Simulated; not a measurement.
# Single-point calculation, with input and output: GaAs

System: GaAs (F-43m, 2 atoms in the cell).
Method: DFT LDA, scalar-relativistic, plane waves, PAW, no spin polarisation.

The structure derives from a Materials Project entry. It belongs to a series of runs on one base structure; here: band edges sought over the zone. Figures and captions count atoms from 1; the log counts them from 0 in places.

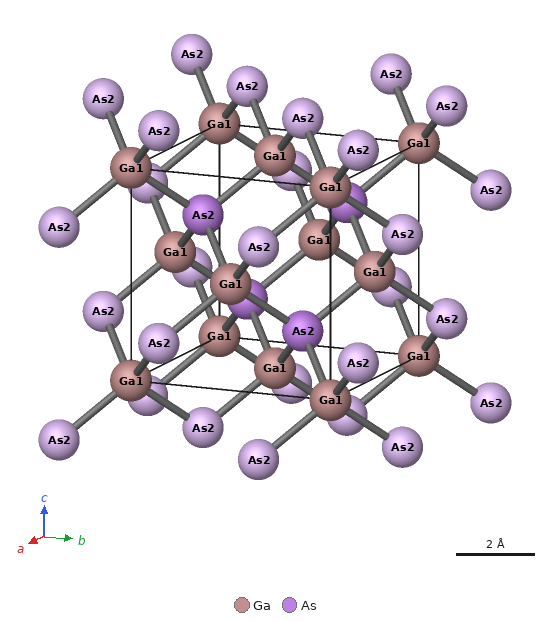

The structure (ball-and-stick view of the cell 4 times as large as that of the calculation, set on its symmetry axes, seen slightly off an axis; neighbours outside the cell are drawn fainter; atoms are numbered from 1 in the order of the input). Near neighbours in the crystal (not all of them lie inside the picture): Ga has 4 As at 2.43 Å; As has 4 Ga at 2.43 Å.

## Summary

```json
{"quantity": "outcome", "value": "converged"}
{"quantity": "space group (tolerance 0.01 Å)", "value": "F-43m (216)"}
{"quantity": "electrons treated", "value": "28"}
{"quantity": "free energy", "value": "−8481.2976 eV"}
{"quantity": "Fermi energy", "value": "8.482 eV"}
{"quantity": "gap on the k-point mesh", "value": "0.49 eV"}
{"quantity": "gap on the band path", "value": "0.49 eV"}
{"quantity": "pressure", "value": "−0.01 GPa"}
{"quantity": "largest force (length of the vector)", "value": "under 0.001 eV/Å"}
{"quantity": "hardware", "value": "4 threads of Intel Xeon @ 2.70GHz, 189 GiB of memory available, shared host"}
{"quantity": "wall time", "value": "4 s (CPU time 12 s)"}
{"quantity": "peak memory", "value": "0.42 GiB"}
```

## Input file
```yaml
crystal:
  lattice:
    - [0.0, 2.801690796, 2.801690796]
    - [2.801690796, 0.0, 2.801690796]
    - [2.801690796, 2.801690796, 0.0]
  atoms:
    - { symbol: Ga, position: [0.0, 0.0, 0.0] }
    - { symbol: As, position: [0.75, 0.75, 0.75] }
basis:
  ecutwfc: 420
  xc_grid: 2
kpoints:
  mp_grid: { grid: [12, 12, 12] }
  band_path: { path: [VBM, CBM], npoints: 2 }
hamiltonian:
  xc: lda
scf:
  occupations: { method: gaussian, width: 0.02 }
output:
  forces: true
  stress: true
  eigenvalues: true
```

Command:
```bash
dft run input.yaml --threads 4 --pin off --max-ram 8192MiB --backend cpu --events-out ev --progress --plain --runs-dir out
```

## Output
```
Engine: dft, x86_64-unknown-linux-gnu
Pseudopotentials: kind: paw
Pseudopotential: Ga, paw, valence charge 13, recommended cutoff 420 eV (normal), Ga.paw
Pseudopotential: As, paw, valence charge 15, recommended cutoff 420 eV (normal), As.paw
Functional definition: SPW92
  exchange = slater_x
  correlation = pw_c
Crystal: 2 atoms, lattice volume = 43.984 Å³
Basis set: ecut = 420 eV, 869 PW (Γ), exchange–correlation on 54×54×54 points (8 copies of the dense FFT grid, shifted against one another)
Bands: 18, of which v1, the nominal top of the filled ones, is band 14 counted from 1 (13 counted from 0)
Symmetry: 24 space group operations
Space group: F-43m (ITA 216), of the structure as read, at distance tolerance 3.5e-5 Å
k-points: 72 of 1728 (time reversal used)
Non-local potential: Ga, projectors of the file, l = 0: 2, l = 1: 2, l = 2: 3, l = 3: 1
Non-local potential: As, projectors of the file, l = 0: 2, l = 1: 2, l = 2: 3, l = 3: 1
PAW form: soft (Blöchl's): semilocal exchange-correlation on the pseudo side does not see the compensation charge
PAW frozen core: Ga, regenerated for the run's functional, and the local potential with it (the file was generated under x = pbe(κ = 0.804, μ = 0.2195149727645171), c = pbe(β = 0.06672455060314922))
PAW frozen core: As, regenerated for the run's functional, and the local potential with it (the file was generated under x = pbe(κ = 0.804, μ = 0.2195149727645171), c = pbe(β = 0.06672455060314922))
PAW one-centre angular grid: Ga, 590 points (default); XC on 64 Gauss nodes
PAW one-centre angular grid: As, 590 points (default); XC on 64 Gauss nodes
Initial density: superposition of atomic densities (neutral atoms: chi_scale 0, normalization atom), corrected by the library's trained network
Initial wavefunctions: pseudopotential atomic-orbital guess
Functional: x = slater, c = lda
SCF iter   1: F=—  HF=-8481.300562 eV  |F-HF|=—  |Δ(HF+E_count)|=         —  Δρ=5.23e-3  dr2=7.73e-3  ethr=1.77e-3  ⟨swp⟩=6.0  Hψ=6131  notcnv=0
preconditioner: auto → none  [insulator: Δε(μ)=0.459 eV  Ē_g=15.596 eV  σ=0.020 eV  W_gap=1.00  n_scr=14 (ndim 8)  ℏωp=23.8 eV  f_vac=0.078  D(μ)=0.00/eV (n_scr^D=0)  ε∞_Penn≈3.3]
SCF iter   2: F=—  HF=-8481.297706 eV  |F-HF|=—  |Δ(HF+E_count)|=   2.86e-3  Δρ=2.55e-3  dr2=1.06e-3  ethr=2.76e-5  ⟨swp⟩=2.5  Hψ=2751  notcnv=0
SCF iter   3: F=—  HF=-8481.297640 eV  |F-HF|=—  |Δ(HF+E_count)|=   6.59e-5  Δρ=6.99e-4  dr2=1.81e-4  ethr=3.78e-6  ⟨swp⟩=2.0  Hψ=2222  notcnv=0
SCF iter   4: F=—  HF=-8481.297567 eV  |F-HF|=—  |Δ(HF+E_count)|=   7.27e-5  Δρ=2.64e-4  dr2=1.35e-5  ethr=6.47e-7  ⟨swp⟩=2.0  Hψ=1956  notcnv=0
SCF iter   5: F=—  HF=-8481.297564 eV  |F-HF|=—  |Δ(HF+E_count)|=   3.80e-6  Δρ=1.51e-5  dr2=1.00e-7  ethr=4.84e-8  ⟨swp⟩=2.1  Hψ=1738  notcnv=0
SCF iter   6: F=-8481.297564 eV  HF=-8481.297564 eV  |F-HF|=4.32e-9  |Δ(HF+E_count)|=  1.27e-10  Δρ=4.55e-6  dr2=4.66e-9  ethr=3.57e-10  ⟨swp⟩=4.9  Hψ=5560  notcnv=0
SCF 1 converged in 6 iterations: F = -8481.297564 eV  dr2 = 4.66e-9
  greatest PAW one-centre occupation: 0.999 electrons in one spin orbital (limit 2), on the As atom at site 1 (counted from 0), in its partial waves of l = 2
NSCF: frozen V_eff on 16 k-points
NSCF: frozen V_eff on 16 k-points
NSCF: frozen V_eff on 16 k-points
NSCF: frozen V_eff on 9 k-points
NSCF: frozen V_eff on 5 k-points
NSCF: frozen V_eff on 2 k-points
NSCF: frozen V_eff on 2 k-points
NSCF: frozen V_eff on 2 k-points
NSCF: frozen V_eff on 2 k-points
NSCF: frozen V_eff on 2 k-points
NSCF: frozen V_eff on 2 k-points
NSCF: frozen V_eff on 3 k-points
SCF converged after 6 iterations
Free energy (F): -8481.297564 eV
Harris-Foulkes:  -8481.297564 eV  (|F-HF|=4.32e-9)
Internal energy: -8481.297564 eV  (E = F + TS)
E sigma→0 (E₀):  -8481.297564 eV
Fermi energy:    8.481527 eV
--- Per-component energies (eV) ---
  E_band       = -315.033857
  E_kinetic    = 220.937808
  E_local      = -3887.741464  (includes V_loc(G=0)·N_el)
  E_nonlocal   = -238.591659
  E_hartree    = 1958.216212
  E_xc         = -148.328622
  E_vxc        = -138.914653  (∫ρ·V_xc dr)
  E_paw        = -3666.631059  (= ΣΔE_a)
  E_vpaw       = -187.159840  (= ΣTr[D̂ρ^β])
  E_aug_tail   = -0.000107  (compensation charges beyond the density's cutoff)
  E_ewald      = -2722.962382
  E_core_change = 3.803710  (= ΣΔE_core)
  E_smearing   = -0.000000  (= −TS)
  E_closure    = -0.000000  (closes the sum)
  Σ components = -8481.297564   (vs F -8481.297564, Δ=0.00e0)
--- Forces (eV/Å), atoms counted from 1 ---
  atom   1  Ga    -0.00000000    -0.00000000     0.00000000
  atom   2  As     0.00000000     0.00000000     0.00000000
  max |Σ_I F_I| component: 2.04e-16 eV/Å
--- Stress (GPa, compression-positive) ---
       -0.005719      -0.000000      -0.000000
        0.000000      -0.005719       0.000000
        0.000000       0.000000      -0.005719
  P = ⅓ Tr σ = -0.0057 GPa (-0.057 kbar)
--- Band table (eV; the first three rows and the last of 72) ---
  k-point 0: bands = ["-27.0885", "-27.0885", "-27.0885", "-27.0775", "-27.0775", "-6.7097", "-6.7097", "-6.7097", "-6.6249", "-6.6249", "-4.7399", "8.2379", "8.2379", "8.2379", "8.7242", "11.9334", "11.9334", "11.9334"]
  k-point 1: bands = ["-27.0885", "-27.0884", "-27.0884", "-27.0774", "-27.0774", "-6.7169", "-6.7079", "-6.7079", "-6.6250", "-6.6250", "-4.6549", "6.9846", "8.1187", "8.1187", "9.5834", "12.0872", "12.1085", "12.1085"]
  k-point 2: bands = ["-27.0884", "-27.0883", "-27.0883", "-27.0774", "-27.0774", "-6.7352", "-6.7033", "-6.7033", "-6.6252", "-6.6252", "-4.4074", "5.4494", "7.8399", "7.8399", "9.8334", "12.4977", "12.4977", "12.8979"]
  k-point 71: bands = ["-27.0882", "-27.0878", "-27.0865", "-27.0776", "-27.0768", "-6.8181", "-6.6757", "-6.6620", "-6.6367", "-6.6212", "-2.0660", "1.4370", "4.5555", "4.7462", "12.8914", "12.8993", "13.6262", "14.2068"]
```

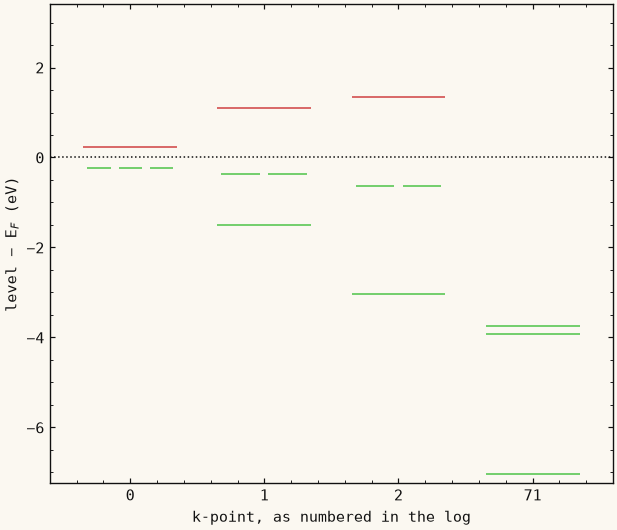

Kohn–Sham levels near the Fermi level (dotted) at the few k-points that the log prints; levels within 0.02 eV of each other stand side by side. Among these points the highest filled and lowest empty levels are 0.49 eV apart, which is the gap on the mesh.
